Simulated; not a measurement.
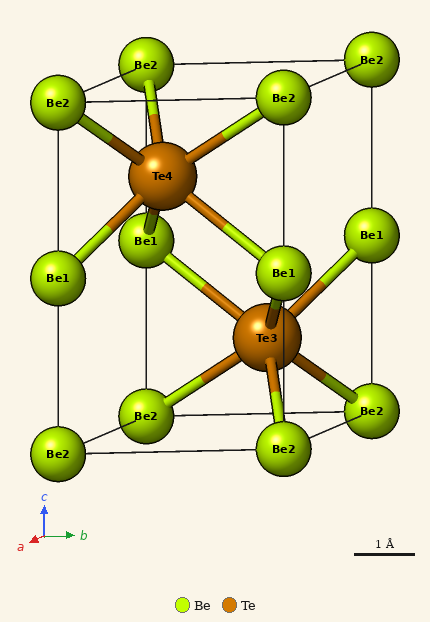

Figure 1. The structure (ball-and-stick view of the cell of the calculation, seen slightly off an axis; atoms are numbered from 1 in the order of the input).

# Single-point calculation of BeTe

BeTe (P6₃/mmc, 4 atoms in the cell), computed with DFT, PBEsol, plane waves, PAW, no spin polarisation.

The structure was made by swapping elements on the sites of another compound; it need not be a known phase. Figures and captions count atoms from 1; the log counts them from 0 in places.

The input
```yaml
crystal:
  lattice:
    - [3.8017757466, 0.0, 0.0]
    - [-1.9008878733, 3.292434376, 0.0]
    - [0.0, 0.0, 5.9775654775]
  atoms:
    - { symbol: Be, position: [0.0, 0.0, 0.5] }
    - { symbol: Be, position: [0.0, 0.0, 0.0] }
    - { symbol: Te, position: [0.3333333333, 0.6666666667, 0.25] }
    - { symbol: Te, position: [0.6666666667, 0.3333333333, 0.75] }
kpoints:
  mp_grid: { grid: [12, 12, 8] }
hamiltonian:
  xc: pbesol
scf:
  occupations: { method: gaussian, width: 0.1 }
output:
  forces: true
  eigenvalues: true
  stress: true
accuracy: medium
```

Hardware: 1 thread of Arm Neoverse V1, 24 GiB of memory available, shared host.

Launched with:
```bash
dft run input.yaml --threads 1 --pin off --max-ram 2560MiB --backend cpu --events-out ev --progress --plain --runs-dir out
```

What the program printed
```
Engine: dft, aarch64-unknown-linux-gnu
Pseudopotentials: kind: paw
Pseudopotential: Be, paw, valence charge 2, recommended cutoff 420 eV (normal), Be.paw
Pseudopotential: Te, paw, valence charge 16, recommended cutoff 420 eV (normal), Te.paw
Functional definition: PBEsol
  exchange = pbesol_x
  correlation = pbesol_c
Crystal: 4 atoms, lattice volume = 74.822 Å³
Basis set: ecut = 420 eV, 1459 PW (Γ), exchange–correlation on 54×54×80 points (8 copies of the dense FFT grid, shifted against one another)
Bands: 22, of which v1, the nominal top of the filled ones, is band 18 counted from 1 (17 counted from 0)
Symmetry: 24 space group operations
Space group: P63/mmc (ITA 194), of the structure as read, at distance tolerance 4.2e-5 Å
k-points: 95 of 1152
Non-local potential: Be, projectors of the file, l = 0: 2, l = 1: 2, l = 2: 1
Non-local potential: Te, projectors of the file, l = 0: 2, l = 1: 2, l = 2: 2, l = 3: 2
PAW form: soft (Blöchl's): semilocal exchange-correlation on the pseudo side does not see the compensation charge
PAW frozen core: Be, regenerated for the run's functional, and the local potential with it (the file was generated under x = pbe(κ = 0.804, μ = 0.2195149727645171), c = pbe(β = 0.06672455060314922))
PAW frozen core: Te, regenerated for the run's functional, and the local potential with it (the file was generated under x = pbe(κ = 0.804, μ = 0.2195149727645171), c = pbe(β = 0.06672455060314922))
PAW one-centre angular grid: Be, 110 points (default); XC on 64 Gauss nodes
PAW one-centre angular grid: Te, 590 points (default); XC on 64 Gauss nodes
Initial density: superposition of atomic densities (neutral atoms: chi_scale 0, normalization atom), corrected by the library's trained network
Initial wavefunctions: pseudopotential atomic-orbital guess
Functional: x = pbesol(κ = 0.804, μ = 0.12345679012345678), c = pbesol(β = 0.046)
SCF iter   1: F=—  HF=-13983.422801 eV  |F-HF|=—  |Δ(HF+E_count)|=         —  Δρ=3.16e-3  dr2=9.48e-3  ethr=1.77e-3  ⟨swp⟩=6.8  Hψ=10290  notcnv=0
preconditioner: auto → Kerker (q_TF=auto, 2.415 Å⁻¹)  [metal: Δε(μ)=0.038 eV  Ē_g=8.455 eV  σ=0.100 eV  W_gap=0.21  n_scr=22 (ndim 8)  ℏωp=17.2 eV  f_vac=0.000  D(μ)=0.58/eV (n_scr^D=2)]
SCF iter   2: F=—  HF=-13983.419793 eV  |F-HF|=—  |Δ(HF+E_count)|=   3.01e-3  Δρ=1.80e-3  dr2=3.08e-3  ethr=2.63e-5  ⟨swp⟩=1.8  Hψ=3096  notcnv=0
SCF iter   3: F=—  HF=-13983.418851 eV  |F-HF|=—  |Δ(HF+E_count)|=   9.42e-4  Δρ=4.09e-4  dr2=1.71e-4  ethr=8.56e-6  ⟨swp⟩=3.0  Hψ=3977  notcnv=0
SCF iter   4: F=—  HF=-13983.418787 eV  |F-HF|=—  |Δ(HF+E_count)|=   6.37e-5  Δρ=2.03e-4  dr2=4.50e-5  ethr=4.76e-7  ⟨swp⟩=2.9  Hψ=3990  notcnv=0
SCF iter   5: F=—  HF=-13983.418849 eV  |F-HF|=—  |Δ(HF+E_count)|=   6.19e-5  Δρ=7.63e-5  dr2=6.94e-6  ethr=1.25e-7  ⟨swp⟩=2.5  Hψ=3604  notcnv=0
SCF iter   6: F=—  HF=-13983.418846 eV  |F-HF|=—  |Δ(HF+E_count)|=   2.89e-6  Δρ=2.46e-5  dr2=5.90e-7  ethr=1.93e-8  ⟨swp⟩=3.0  Hψ=3846  notcnv=0
SCF iter   7: F=-13983.418846 eV  HF=-13983.418846 eV  |F-HF|=1.33e-8  |Δ(HF+E_count)|=   2.64e-7  Δρ=3.62e-6  dr2=1.37e-8  ethr=2.78e-10  ⟨swp⟩=6.1  Hψ=9269  notcnv=0
SCF 1 converged in 7 iterations: F = -13983.418846 eV  dr2 = 1.37e-8
  greatest PAW one-centre occupation: 0.998 electrons in one spin orbital (limit 2), on the Te atom at site 3 (counted from 0), in its partial waves of l = 2
SCF converged after 7 iterations
Free energy (F): -13983.418846 eV
Harris-Foulkes:  -13983.418846 eV  (|F-HF|=1.33e-8)
Internal energy: -13983.416093 eV  (E = F + TS)
E sigma→0 (E₀):  -13983.417469 eV
Entropy (-TS):   -0.002753 eV (-0.688 meV/atom)
Fermi energy:    10.312687 eV
--- Per-component energies (eV) ---
  E_band       = -449.850576
  E_kinetic    = 400.426580
  E_local      = -2342.553466  (includes V_loc(G=0)·N_el)
  E_nonlocal   = -606.830268
  E_hartree    = 1556.752239
  E_xc         = -285.775675
  E_vxc        = -249.951964  (∫ρ·V_xc dr)
  E_paw        = -9284.462685  (= ΣΔE_a)
  E_vpaw       = -764.453766  (= ΣTr[D̂ρ^β])
  E_aug_tail   = -0.000401  (compensation charges beyond the density's cutoff)
  E_ewald      = -3421.741110
  E_core_change = 0.768693  (= ΣΔE_core)
  E_smearing   = -0.002753  (= −TS)
  E_closure    = 0.000000  (closes the sum)
  Σ components = -13983.418846   (vs F -13983.418846, Δ=0.00e0)
--- Forces (eV/Å), atoms counted from 1 ---
  atom   1  Be    -0.00000000    -0.00000000     0.00000000
  atom   2  Be     0.00000000    -0.00000000     0.00000000
  atom   3  Te     0.00000000    -0.00000000     0.00000000
  atom   4  Te    -0.00000000    -0.00000000     0.00000000
  max |Σ_I F_I| component: 2.89e-19 eV/Å
--- Stress (GPa, compression-positive) ---
        0.020136       0.000000       0.000000
        0.000000       0.020136       0.000000
        0.000000       0.000000      -0.060439
  P = ⅓ Tr σ = -0.0067 GPa (-0.067 kbar)
--- Band table (eV; the first three rows and the last of 95) ---
  k-point 0: bands = ["-26.3926", "-26.3926", "-26.3917", "-26.3917", "-26.3914", "-26.3914", "-26.3861", "-26.3841", "-26.3829", "-26.3829", "-3.3066", "-1.1234", "3.4382", "9.5469", "9.5469", "9.7925", "9.7925", "10.6929", "12.5868", "12.8478", "13.9710", "13.9710"]
  k-point 1: bands = ["-26.3932", "-26.3932", "-26.3919", "-26.3919", "-26.3904", "-26.3904", "-26.3860", "-26.3842", "-26.3831", "-26.3831", "-3.2529", "-1.2726", "3.6992", "9.5673", "9.5673", "9.7980", "9.7980", "10.1765", "12.6179", "12.9700", "13.8923", "13.8923"]
  k-point 2: bands = ["-26.3937", "-26.3937", "-26.3924", "-26.3924", "-26.3889", "-26.3889", "-26.3858", "-26.3844", "-26.3836", "-26.3836", "-3.0935", "-1.6351", "4.3948", "9.0663", "9.6227", "9.6227", "9.8066", "9.8066", "12.7055", "13.0833", "13.7365", "13.7365"]
  k-point 94: bands = ["-26.3920", "-26.3920", "-26.3897", "-26.3897", "-26.3876", "-26.3876", "-26.3868", "-26.3868", "-26.3776", "-26.3776", "-0.6519", "-0.6519", "4.4626", "4.4626", "4.7172", "4.7172", "9.9454", "9.9454", "12.4977", "12.4977", "12.9254", "12.9254"]
```

Summary

| quantity | value |
| --- | --- |
| outcome | converged |
| space group (tolerance 0.01 Å) | P6₃/mmc (194) |
| electrons treated | 36 |
| free energy | −13983.4188 eV |
| Fermi energy | 10.313 eV |
| gap on the k-point mesh | none (metallic) |
| pressure | −0.01 GPa |
| largest force (length of the vector) | under 0.001 eV/Å |
| wall time | 8.6 s |
| peak memory | 0.4 GiB |

Remarks

Settings chosen away from the usual ones: accuracy set to medium; basis.ecutwfc removed.
